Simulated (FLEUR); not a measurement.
# KCrF3: moments or none, part 3 of 3

Aim: find out whether KCrF3 carries moments when they start parallel, and what they gain.

FLEUR MaX-R8.1; PBE with U = 4.4 eV, J = 0.9 eV on Cr d; all-electron FLAPW, Dirac cores, scalar-relativistic bands.

So far. Step 3 (Start 2: no spin polarisation): It lies 4078 meV a seeded atom over the first start. Step 4 (A faulty input): Non-collinear spins need jspins = 2.

## Step 6: Spin–orbit coupling, moments along [001]

Level of this step: PBE with U = 4.4 eV, J = 0.9 eV on Cr d; all-electron FLAPW, Dirac cores, scalar-relativistic bands with spin-orbit coupling (FLEUR).

Spin–orbit coupling ties the spins to the lattice and lets orbital moments form.

A new self-consistent run of the start ferro +, with the moments along z.

The input, inp.xml:

```
<?xml version="1.0" encoding="UTF-8" standalone="no"?>
<fleurInput fleurInputVersion="0.39">
   <comment>
      KCrF3
   </comment>
   <calculationSetup>
      <cutoffs Kmax="4.4" Gmax="13.2" GmaxXC="13.2" numbands="144"/>
      <scfLoop itmax="130" minDistance="0.0001" maxIterBroyd="15" imix="Anderson" alpha="0.05" precondParam="0.0" spinf="2.0" sdNocoIR="T"/>
      <coreElectrons ctail="T" frcor="F" kcrel="0" coretail_lmax="0"/>
      <xcFunctional name="pbe" relativisticCorrections="F"/>
      <magnetism jspins="2"/>
      <soc l_soc="T" theta="0.0" phi="0.0" spav="F"/>
      <expertModes spex="0" secvar="F"/>
      <geometryOptimization l_f="F" forcealpha="1.0" forcemix="BFGS" epsdisp="0.00001" epsforce="0.00001"/>
      <ldaU l_linMix="F" mixParam="0.05" spinf="1.0"/>
   </calculationSetup>
   <cell>
      <bzIntegration valenceElectrons="44.0" mode="hist" fermiSmearingEnergy="0.00183747">
         <kPointListSelection listName="default-1"/>
         <xi:include xmlns:xi="http://www.w3.org/2001/XInclude" href="kpts.xml"> </xi:include>
      </bzIntegration>
      <xi:include xmlns:xi="http://www.w3.org/2001/XInclude" href="sym.xml"> </xi:include>
      <bulkLattice scale="1.0">
         <bravaisMatrix>
            <row-1>    7.7358017609238052     0.0000000000000000     0.0000000000000000</row-1>
            <row-2>    0.0000000000000000     7.7358017609238052     0.0000000000000000</row-2>
            <row-3>    0.0000000000000000     0.0000000000000000     8.6939439287013691</row-3>
         </bravaisMatrix>
      </bulkLattice>
   </cell>
   <atomSpecies>
      <species name="Potassium (K)" element="K" atomicNumber="19">
         <mtSphere radius="2.8" gridPoints="925" logIncrement="0.013"/>
         <atomicCutoffs lmax="10" lnonsphr="8"/>
         <electronConfig flipSpins="F">
            <coreConfig>(1s1/2) (2s1/2) (2p1/2) (2p3/2)</coreConfig>
            <valenceConfig>(3s1/2) (3p1/2) (3p3/2) (4s1/2)</valenceConfig>
            <stateOccupation state="(4s1/2)" spinUp="0.500000" spinDown="0.500000"/>
         </electronConfig>
         <energyParameters s="4" p="4" d="3" f="4"/>
         <lo type="SCLO" l="0" n="3" eDeriv="0"/>
         <lo type="SCLO" l="1" n="3" eDeriv="0"/>
      </species>
      <species name="Chromium (3.000" element="Cr" atomicNumber="24">
         <mtSphere radius="2.41" gridPoints="797" logIncrement="0.015"/>
         <atomicCutoffs lmax="10" lnonsphr="8"/>
         <electronConfig flipSpins="F">
            <coreConfig>(1s1/2) (2s1/2) (2p1/2) (2p3/2)</coreConfig>
            <valenceConfig>(3s1/2) (3p1/2) (3p3/2) (4s1/2) (3d3/2) (3d5/2)</valenceConfig>
            <stateOccupation state="(4s1/2)" spinUp="0.5" spinDown="0.5"/>
            <stateOccupation state="(3d3/2)" spinUp="1.0" spinDown="1.0"/>
            <stateOccupation state="(3d5/2)" spinUp="3.0" spinDown="0.0"/>
         </electronConfig>
         <energyParameters s="4" p="4" d="3" f="4"/>
         <ldaU l="2" U="4.4" J="0.9" l_amf="F"/>
         <lo type="SCLO" l="0" n="3" eDeriv="0"/>
         <lo type="SCLO" l="1" n="3" eDeriv="0"/>
      </species>
      <species name="Fluorine (F)" element="F" atomicNumber="9">
         <mtSphere radius="1.36" gridPoints="451" logIncrement="0.024"/>
         <atomicCutoffs lmax="6" lnonsphr="4"/>
         <electronConfig flipSpins="F">
            <coreConfig>(1s1/2)</coreConfig>
            <valenceConfig>(2s1/2) (2p1/2) (2p3/2)</valenceConfig>
            <stateOccupation state="(2p1/2)" spinUp="0.833333" spinDown="0.833333"/>
            <stateOccupation state="(2p3/2)" spinUp="1.666667" spinDown="1.666667"/>
         </electronConfig>
         <energyParameters s="2" p="2" d="3" f="4"/>
      </species>
   </atomSpecies>
   <atomGroups>
      <atomGroup species="Potassium (K)">
         <relPos label="                   1">1.000/2.000 1.000/2.000 1.000/2.000</relPos>
         <force calculate="T" relaxXYZ="TTT"/>
      </atomGroup>
      <atomGroup species="Chromium (3.000">
         <relPos label="                   2">.0000000000 .0000000000 .0000000000</relPos>
         <force calculate="T" relaxXYZ="TTT"/>
      </atomGroup>
      <atomGroup species="Fluorine (F)">
         <relPos label="                   3">.0000000000 .0000000000 1.000/2.000</relPos>
         <force calculate="T" relaxXYZ="TTT"/>
      </atomGroup>
      <atomGroup species="Fluorine (F)">
         <relPos label="                   4">.0000000000 1.000/2.000 .0000000000</relPos>
         <relPos label="                   5">1.000/2.000 .0000000000 .0000000000</relPos>
         <force calculate="T" relaxXYZ="TTT"/>
      </atomGroup>
   </atomGroups>
   <output dos="F" band="F" slice="F">
      <bandDOS minEnergy="-.5*Htr" maxEnergy="0.5*Htr" sigma="0.015" storeEVData="T"/>
      <plotting iplot="0" polar="F">
         <plot TwoD="T" vec1="  1.0  0.0  0.0" vec2="  0.0  1.0  0.0" vec3="  0.0  0.0  1.0" zero="  0.0  0.0  0.0" file="plot"/>
      </plotting>
      <moessbauerParams electricFieldGradient="F" isomerShift="F" coreHyperfine="F" valenceHyperfine="F"/>
   </output>
</fleurInput>
```

The input, crystal.txt:

```
KCrF3
&input film=F cartesian=F /
4.09361000000  0.00000000000  0.00000000000
0.00000000000  4.09361000000  0.00000000000
0.00000000000  0.00000000000  4.60063700000
1.8897261246
1.0 1.0 1.0

5
19 0.50000000000  0.50000000000  0.50000000000
24 0.00000000000  0.00000000000  0.00000000000 : 3.000
9 0.00000000000  0.00000000000  0.50000000000
9 0.00000000000  0.50000000000  0.00000000000
9 0.50000000000  0.00000000000  0.00000000000

&soc 0.0000000 0.0000000 /
&kpt div1=6 div2=6 div3=6 gamma=T /
```

The run is started by

```sh
> OMP_NUM_THREADS=1 inpgen -f crystal.txt > inpgen.log  # inp.xml is then edited as shown
> OMP_NUM_THREADS=1 mpirun -n 4 fleur_MPI > fleur.log
```

The program printed:

```text
[banner, memory and clock lines left out]
Welcome to FLEUR        (www.flapw.de)
      MaX-Release 8.1          (www.max-centre.eu)

 ========== k-point set info ==========
 Selected k-point list: default-1
 k-point list type: mesh
 6 x 6 x 6
 Number of k points: 44

 [... set-up left out ...]
 no density matrix found ... skipping LDA+U
 Complex matrix made real
 Complex matrix made real
 Reset of history
 Iteration:     1   Distance:      17.95507043 me/bohr^3
 Iteration:     2   Distance:      15.97913735 me/bohr^3
 Iteration:     3   Distance:      13.69401375 me/bohr^3
 Iteration:     4   Distance:      12.86712639 me/bohr^3
 Iteration:     5   Distance:       6.89052681 me/bohr^3
 Iteration:     6   Distance:       4.50535800 me/bohr^3
 Iteration:     7   Distance:       4.34145045 me/bohr^3
 Iteration:     8   Distance:       1.16754296 me/bohr^3
 Iteration:     9   Distance:       1.27225332 me/bohr^3
 Iteration:    10   Distance:       0.54996717 me/bohr^3
 Iteration:    11   Distance:       0.31785405 me/bohr^3
 Iteration:    12   Distance:       0.17802585 me/bohr^3
 Iteration:    13   Distance:       0.14872472 me/bohr^3
 Iteration:    14   Distance:       0.05855570 me/bohr^3
[... lines left out ...]
 Iteration:    21   Distance:       0.00457726 me/bohr^3
 Iteration:    22   Distance:       0.00369841 me/bohr^3
 Iteration:    23   Distance:       0.00085617 me/bohr^3
 Iteration:    24   Distance:       0.00091401 me/bohr^3
 Iteration:    25   Distance:       0.00033475 me/bohr^3
 Iteration:    26   Distance:       0.00010138 me/bohr^3
 Iteration:    27   Distance:       0.00006698 me/bohr^3

 ********************************************************************
 Run finished successfully
 Stop message:
   all done
 ********************************************************************

--- out.xml (last complete iteration) ---
<iteration numberForCurrentRun="   27" overallNumber="   27">
         [... left out ...]
         <bandgap value="0.9015714616" units="eV"/>
         <sumValenceSingleParticleEnergies value="-18.4366639069" units="Htr"/>
         <FermiEnergy value="0.2606555268" units="Htr"/>
         [... left out ...]
         <magneticMomentsInMTSpheres units="muBohr">
            <globalMagMoment atomType="1" vec="0.00000   0.00000   0.00127"/>
            <globalMagMoment atomType="2" vec="0.00000   0.00000   3.71879"/>
            <globalMagMoment atomType="3" vec="0.00000   0.00000   0.03691"/>
            <globalMagMoment atomType="4" vec="0.00000   0.00000   0.01663"/>
         </magneticMomentsInMTSpheres>
         <orbitalMomentsInMTSpheres units="muBohr">
            <globalMagMoment atomType="1" vec="0.00000   0.00000   0.00001"/>
            <globalMagMoment atomType="2" vec="0.00000   0.00000  -0.06565"/>
            <globalMagMoment atomType="3" vec="0.00000   0.00000   0.00008"/>
            <globalMagMoment atomType="4" vec="0.00000   0.00000   0.00105"/>
         </orbitalMomentsInMTSpheres>
         [... left out ...]
         <totalEnergy value="    -1952.7949359563" units="Htr">
            <sumOfEigenvalues value="    -1105.1899479661">
               <coreElectrons value="-1086.7532840592"/>
               <valenceElectrons value="-18.4366639069"/>
            </sumOfEigenvalues>
         [... left out ...]
            <freeEnergy value="-1952.7949359563"/>
            <extrapolationTo0K value="-1952.7949359563"/>
         </totalEnergy>
         [... left out ...]
         <ldaUDensityMatrixConvergence>
            <distance spin="1" distance="0.000012"/>
            <distance spin="2" distance="0.000001"/>
         </ldaUDensityMatrixConvergence>
         <densityConvergence units="me/bohr^3">
            <chargeDensity spin="1" distance="0.0000530675"/>
            <chargeDensity spin="2" distance="0.0000357913"/>
            <overallChargeDensity distance="0.0000608882"/>
            <spinDensity distance="0.0000669848"/>
         </densityConvergence>
      </iteration>
```

Run time: 9.9 min. Hardware: 4 MPI ranks of Arm Neoverse V2, shared host; peak memory 0.72 GiB.

Spin moment in the muffin-tin sphere by atom:

```csv
atom,spin moment in the muffin-tin sphere (μB)
K1,0.00
Cr2,3.72
F3,0.04
F4,0.02
F5,0.02
```

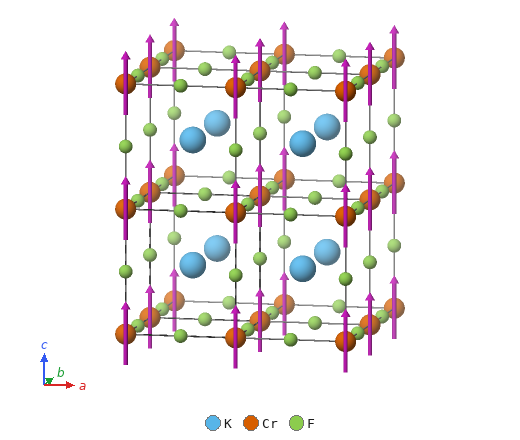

Spin moment in the muffin-tin sphere as arrows, the longest 3.72 μB. Up and down stand for the sign. Arrows give size and sign along the axis of quantisation, drawn up and down the page. 2×2×2 cells are drawn. Some periodic images of atoms are drawn too.

This step gave:

- free energy: -53138.2573 eV
- program's band gap on this mesh (in a metal only a level spacing): 0.9016 eV
- magnetization: 4.000 μB
- final state: ferromagnetic
- orbital moment along the spin: -0.06565 μB

Orbital moment in the sphere, along the spin axis by atom:

```
atom  orbital moment in the sphere, along the spin axis (μB)
  K1                                                  0.0000
 Cr2                                                 -0.0657
  F3                                                  0.0001
  F4                                                  0.0010
  F5                                                  0.0010
```

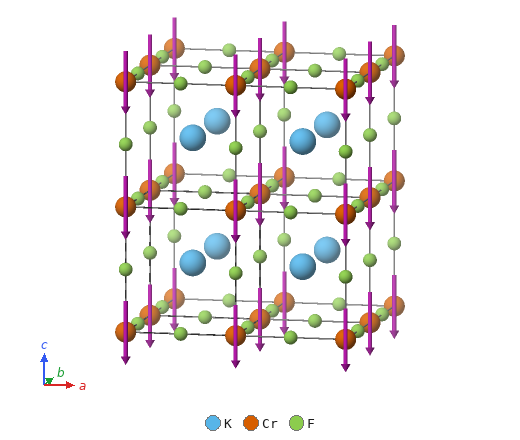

Orbital moment in the sphere, along the spin axis as arrows, the longest 0.0657 μB. Up and down stand for the sign. Arrows give size and sign along the axis of quantisation, drawn up and down the page. 2×2×2 cells are drawn. Some periodic images of atoms are drawn too.

## Step 7: Results

* lower run: with moments
* largest site spin moment: 3.72 μB
* spinless run over the lowest (under a U no clean measure of the moments): 4078 meV a seeded atom
* orbital moment on the atom of largest spin, along its spin (spin–orbit run): -0.0657 μB

**Reading.** The crystal holds moments, up to 3.72 μB, and the spinless run lies 4078 meV a seeded atom higher. Under a U a spinless run can be left with part-filled orbitals, which the U penalises, or fall into a low-spin state, so its energy is no clean measure of what the moments gain. The orbital moment is antiparallel to the spin. No antiferromagnetic order was tried, so the session says nothing on how the moments order.

[Logs and program files are shortened in this print: banners, set-up blocks, solver, clock and traceback lines can be left out without a mark of their own.]

[Logs are printed without paths, hosts, clocks, repeated set-up lines and the standing remarks that a program may print on its own settings, such as how far it seeks lower states.]

[Hosts, paths, dates, database ids (printed as entryN), source tags and the programs' standing remarks are cut or masked in the printed files.]

[Where a cell is said to come from a database of computed structures, the database is the Materials Project.]
